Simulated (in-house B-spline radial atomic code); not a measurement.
# Re⁵⁵⁺: excited configurations

Wanted: excitation energies of Re⁵⁵⁺ as differences of total energies (ΔSCF).

Program: in-house B-spline radial atomic code version 1. Level of theory: Dirac-Hartree-Fock, average of configuration, Fermi nucleus, basis-set limit. These are calculated values, not measurements, unless marked.

### Step 1. The system

```
element       : rhenium (Z = 75)
charge        : +55
electrons     : 20
configuration : [Ar] 3d2
Hamiltonian   : Dirac-Coulomb
nucleus       : Fermi, rms radius 5.370 fm
```

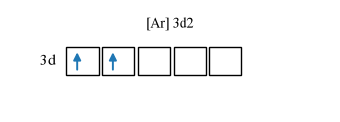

Occupation of the outer shells (arrows by Hund's rule).

The boxes draw the filling by Hund's rule, which heavy ions in jj coupling don't follow; these runs average over all states of the configuration.

Settings, as recorded:

```ini
Z = 75
electrons = 20.0
configuration = [Ar] 3d2
hamiltonian = dirac
method = hf
spin_polarised = False
nucleus = fermi
rms_radius = 5.3698
mass_number = 187
atomic_mass = 186.955752217
speed_of_light = 137.035999084
```

From the earlier run of the reference: total energy -13749.433792 hartree. Levels, eight at most:

| orbital | occupation | energy (eV) | <r> (bohr) |
| --- | --- | --- | --- |
| 2s1/2 | 2 | -16382.2 | 0.07493 |
| 2p1/2 | 2 | -15839.2 | 0.06198 |
| 2p3/2 | 4 | -14375.6 | 0.06979 |
| 3s1/2 | 2 | -6261.76 | 0.1857 |
| 3p1/2 | 2 | -6035.91 | 0.1752 |
| 3p3/2 | 4 | -5668.05 | 0.1874 |
| 3d3/2 | 0.8 | -5389.31 | 0.1610 |
| 3d5/2 | 1.2 | -5306.36 | 0.1648 |

### Step 2. Run with [Ar] 3d1 7s1

Changes to the settings of step 1:

```diff
@@ -2,3 +2,3 @@
 electrons = 20.0
-configuration = [Ar] 3d2
+configuration = [Ar] 3d1 7s1
 hamiltonian = dirac
```

Main fields of the result record, rounded:

```text
{
  "status": "converged",
  "iterations": 7,
  "energy [hartree]": {"total": -13588.958558, "kinetic": 15702.3988925, "nuclear": -30757.125903, "coulomb": 1647.49763834, "exact_exchange": -181.729185788},
  "breit [hartree]": {"gaunt": 17.64872, "retardation": -1.726078, "frequency_dependence": -0.3500771},
  "qed [hartree]": {"self_energy": 14.70532, "uehling": -2.808438, "wichmann_kroll": 0.1137812},
  "recoil [hartree]": 0.02806763,
  "total_with_corrections [hartree]": -13561.3472623,
  "orbitals [hartree, bohr; first row names the columns]": [
    ["name", "occ", "eps", "<r>"],
    ["1s1/2", 2.0, -2798.0983, 0.018035],
    ["2s1/2", 2.0, -607.35942, 0.074866],
    ["2p1/2", 2.0, -587.48587, 0.061926],
    ["2p3/2", 4.0, -533.63278, 0.069718],
    ["3s1/2", 2.0, -233.83213, 0.18482],
    ["3p1/2", 2.0, -225.62004, 0.17431],
    ["3p3/2", 4.0, -211.94665, 0.18634],
    ["3d3/2", 0.4, -202.26116, 0.15993],
    ["3d5/2", 0.6, -199.16404, 0.16362],
    ["7s1/2", 1.0, -35.67801, 1.1772]
  ],
  "sum_r [bohr^k]": {"-1": 410.1271, "1": 3.391513, "2": 1.933651},
  "energy_minus_base [hartree]": 160.475234,
  "energy_minus_base_with_corrections [hartree]": 160.383806
}
```

Run time: 0.43 s. Hardware: 1 thread, shared host.

energy_minus_base is the energy less that of the reference run.

### Step 3. Run with [Ar] 3d1 7g1

Changes to the settings of step 2:

```diff
@@ -2,3 +2,3 @@
 electrons = 20.0
-configuration = [Ar] 3d1 7s1
+configuration = [Ar] 3d1 7g1
 hamiltonian = dirac
```

From the record:

```text
{
  "status": "converged",
  "iterations": 7,
  "energy [hartree]": {"total": -13585.4771742, "kinetic": 15696.1044527, "nuclear": -30747.836218, "coulomb": 1647.88625375, "exact_exchange": -181.631662615},
  "breit [hartree]": {"gaunt": 17.63328, "retardation": -1.723899, "frequency_dependence": -0.3502769},
  "qed [hartree]": {"self_energy": 14.69183, "uehling": -2.805985, "wichmann_kroll": 0.1136851},
  "recoil [hartree]": 0.02806416,
  "total_with_corrections [hartree]": -13557.890481,
  "orbitals [hartree, bohr; first row names the columns]": [
    ["name", "occ", "eps", "<r>"],
    ["1s1/2", 2.0, -2798.1468, 0.018035],
    ["2s1/2", 2.0, -607.34492, 0.074865],
    ["2p1/2", 2.0, -587.4886, 0.061923],
    ["2p3/2", 4.0, -533.62893, 0.069714],
    ["3s1/2", 2.0, -233.76408, 0.18482],
    ["3p1/2", 2.0, -225.56274, 0.17429],
    ["3p3/2", 4.0, -211.88627, 0.18633],
    ["3d3/2", 0.4, -202.2101, 0.15991],
    ["3d5/2", 0.6, -199.11157, 0.1636],
    ["7g7/2", 0.44444, -32.218937, 1.1229],
    ["7g9/2", 0.55556, -32.178686, 1.1247]
  ],
  "sum_r [bohr^k]": {"-1": 410.0032, "1": 3.338094, "2": 1.816635},
  "energy_minus_base [hartree]": 163.956618,
  "energy_minus_base_with_corrections [hartree]": 163.840588
}
```

Run time: 0.59 s. Hardware: 1 thread, shared host.

### Step 4. [Ar] 3d1 4f1

Changes to the settings of step 3:

```diff
@@ -2,3 +2,3 @@
 electrons = 20.0
-configuration = [Ar] 3d1 7g1
+configuration = [Ar] 3d1 4f1
 hamiltonian = dirac
```

From the record:

```text
{
  "status": "converged",
  "iterations": 7,
  "energy [hartree]": {"total": -13654.1170023, "kinetic": 15764.8494172, "nuclear": -30929.912617, "coulomb": 1693.21959559, "exact_exchange": -182.273398071},
  "breit [hartree]": {"gaunt": 17.64202, "retardation": -1.726274, "frequency_dependence": -0.3498883},
  "qed [hartree]": {"self_energy": 14.68991, "uehling": -2.805712, "wichmann_kroll": 0.113674},
  "recoil [hartree]": 0.02824966,
  "total_with_corrections [hartree]": -13626.5250308,
  "orbitals [hartree, bohr; first row names the columns]": [
    ["name", "occ", "eps", "<r>"],
    ["1s1/2", 2.0, -2795.7051, 0.018035],
    ["2s1/2", 2.0, -604.88366, 0.074867],
    ["2p1/2", 2.0, -585.02881, 0.061925],
    ["2p3/2", 4.0, -531.16887, 0.069717],
    ["3s1/2", 2.0, -231.52963, 0.18506],
    ["3p1/2", 2.0, -223.30467, 0.17453],
    ["3p3/2", 4.0, -209.6707, 0.18663],
    ["3d3/2", 0.4, -199.91984, 0.16019],
    ["3d5/2", 0.6, -196.83096, 0.1639],
    ["4f5/2", 0.42857, -101.08098, 0.3049],
    ["4f7/2", 0.57143, -100.66311, 0.3071]
  ],
  "sum_r [bohr^k]": {"-1": 412.4309, "1": 2.52279, "2": 0.492771},
  "energy_minus_base [hartree]": 95.31679,
  "energy_minus_base_with_corrections [hartree]": 95.2060378
}
```

It took 0.53 s on 1 thread, shared host.

### Step 5. Run with [Ne] 3s2 3p5 3d2 6s1

Changes to the settings of step 4:

```diff
@@ -2,3 +2,3 @@
 electrons = 20.0
-configuration = [Ar] 3d1 4f1
+configuration = [Ne] 3s2 3p5 3d2 6s1
 hamiltonian = dirac
```

From the record:

```text
{
  "status": "converged",
  "iterations": 7,
  "energy [hartree]": {"total": -13586.1417951, "kinetic": 15685.3200536, "nuclear": -30749.9896089, "coulomb": 1655.5597156, "exact_exchange": -177.0319554},
  "breit [hartree]": {"gaunt": 17.47303, "retardation": -1.705611, "frequency_dependence": -0.3397713},
  "qed [hartree]": {"self_energy": 14.68871, "uehling": -2.80855, "wichmann_kroll": 0.1137669},
  "recoil [hartree]": 0.02799009,
  "total_with_corrections [hartree]": -13558.6922265,
  "orbitals [hartree, bohr; first row names the columns]": [
    ["name", "occ", "eps", "<r>"],
    ["1s1/2", 2.0, -2797.9382, 0.018032],
    ["2s1/2", 2.0, -606.50776, 0.07486],
    ["2p1/2", 2.0, -586.67422, 0.061977],
    ["2p3/2", 4.0, -532.78112, 0.06979],
    ["3s1/2", 2.0, -232.93081, 0.185],
    ["3p1/2", 1.6667, -225.05744, 0.17438],
    ["3p3/2", 3.3333, -211.42826, 0.18641],
    ["3d3/2", 0.8, -201.38465, 0.16015],
    ["3d5/2", 1.2, -198.30568, 0.16384],
    ["6s1/2", 1.0, -49.456355, 0.84946]
  ],
  "sum_r [bohr^k]": {"-1": 410.0319, "1": 3.045096, "2": 1.186003},
  "energy_minus_base [hartree]": 163.291997,
  "energy_minus_base_with_corrections [hartree]": 163.038842
}
```

It took 0.47 s on 1 thread, shared host.

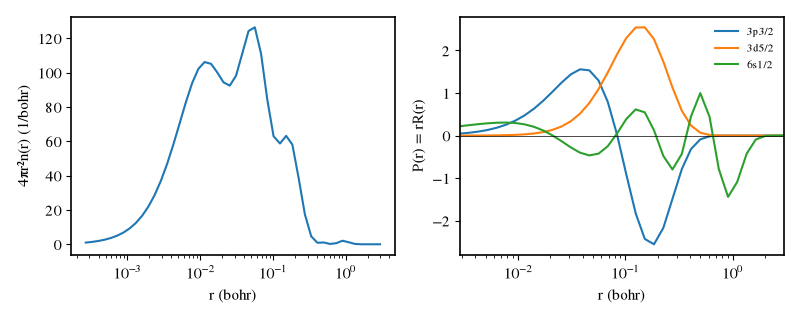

Radial density (left) and the radial functions of 3p3/2, 3d5/2, 6s1/2 (right).

On the record's full grid the radial density has clear maxima near r = 0.011, 0.056, 0.15, 0.50, 0.91 bohr.

X-ray form factor of the spherical density:

| sinθ/λ (1/Å) | f (electrons) |
| --- | --- |
| 0 | 20.000 |
| 0.1 | 19.914 |
| 0.2 | 19.672 |
| 0.3 | 19.316 |
| 0.4 | 18.901 |
| 0.6 | 18.067 |
| 0.8 | 17.318 |
| 1 | 16.545 |
| 1.4 | 14.602 |
| 1.8 | 12.542 |
| 2.5 | 9.503 |
| 4 | 6.030 |
| 6 | 4.098 |

### Step 6. Configuration [Ne] 3s2 3p5 3d2 5p1

Changes to the settings of step 5:

```diff
@@ -2,3 +2,3 @@
 electrons = 20.0
-configuration = [Ne] 3s2 3p5 3d2 6s1
+configuration = [Ne] 3s2 3p5 3d2 5p1
 hamiltonian = dirac
```

From the record:

```text
{
  "status": "converged",
  "iterations": 7,
  "energy [hartree]": {"total": -13606.5595701, "kinetic": 15704.9236577, "nuclear": -30802.234916, "coulomb": 1667.91999625, "exact_exchange": -177.168308017},
  "breit [hartree]": {"gaunt": 17.50857, "retardation": -1.713074, "frequency_dependence": -0.3419159},
  "qed [hartree]": {"self_energy": 14.67049, "uehling": -2.80461, "wichmann_kroll": 0.1136158},
  "recoil [hartree]": 0.02797158,
  "total_with_corrections [hartree]": -13579.098516,
  "orbitals [hartree, bohr; first row names the columns]": [
    ["name", "occ", "eps", "<r>"],
    ["1s1/2", 2.0, -2797.1653, 0.018033],
    ["2s1/2", 2.0, -605.81753, 0.074868],
    ["2p1/2", 2.0, -585.983, 0.061982],
    ["2p3/2", 4.0, -532.10064, 0.069796],
    ["3s1/2", 2.0, -232.34596, 0.18507],
    ["3p1/2", 1.6667, -224.48285, 0.17442],
    ["3p3/2", 3.3333, -210.86253, 0.18645],
    ["3d3/2", 0.8, -200.79243, 0.16021],
    ["3d5/2", 1.2, -197.71651, 0.1639],
    ["5p1/2", 0.33333, -71.506985, 0.57047],
    ["5p3/2", 0.66667, -69.058641, 0.59141]
  ],
  "sum_r [bohr^k]": {"-1": 410.7285, "1": 2.780573, "2": 0.7643041},
  "energy_minus_base [hartree]": 142.874222,
  "energy_minus_base_with_corrections [hartree]": 142.632553
}
```

Wall time 0.47 s (1 thread, shared host).

### Step 7. The excitation energies

| net move | configuration | energy above the reference (eV) | with Breit, QED, recoil (eV) | largest <r> (bohr) |
| --- | --- | --- | --- | --- |
| 3d → 4f | [Ar] 3d1 4f1 | 2593.70 | 2590.69 | 0.307 |
| 3p → 5p | [Ne] 3s2 3p5 3d2 5p1 | 3887.81 | 3881.23 | 0.591 |
| 3d → 7s | [Ar] 3d1 7s1 | 4366.75 | 4364.27 | 1.18 |
| 3p → 6s | [Ne] 3s2 3p5 3d2 6s1 | 4443.40 | 4436.51 | 0.849 |
| 3d → 7g | [Ar] 3d1 7g1 | 4461.49 | 4458.33 | 1.12 |

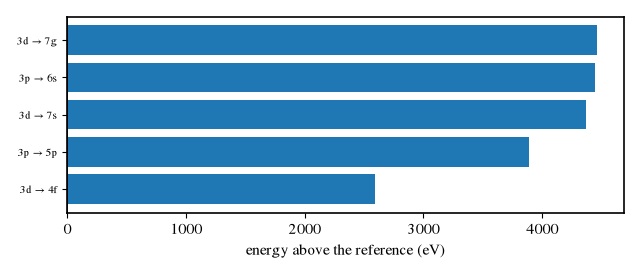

The configurations in order of energy, labelled by the net move of electrons.

Quantum defects of the promoted electron, δ = n − ζ/√(−2ε) with ζ = 56 and ε its orbital energy in hartree:

| promotion | δ |
| --- | --- |
| 3d → 4f | 0.057 |
| 3p → 5p | 0.263 |
| 3d → 7s | 0.371 |
| 3p → 6s | 0.369 |
| 3d → 7g | 0.021 |

The energies run from 2593.70 eV (3d → 4f) to 4461.49 eV (3d → 7g). Of those tabulated, the defect is largest for 7s (0.37) and least for 7g (0.02); at this charge much of the defect is relativistic. Two partly filled shells share a symmetry and can mix in the average, which may lower the energy, for: 3p → 5p. These are averages over configurations, without correlation, not spectroscopic levels.
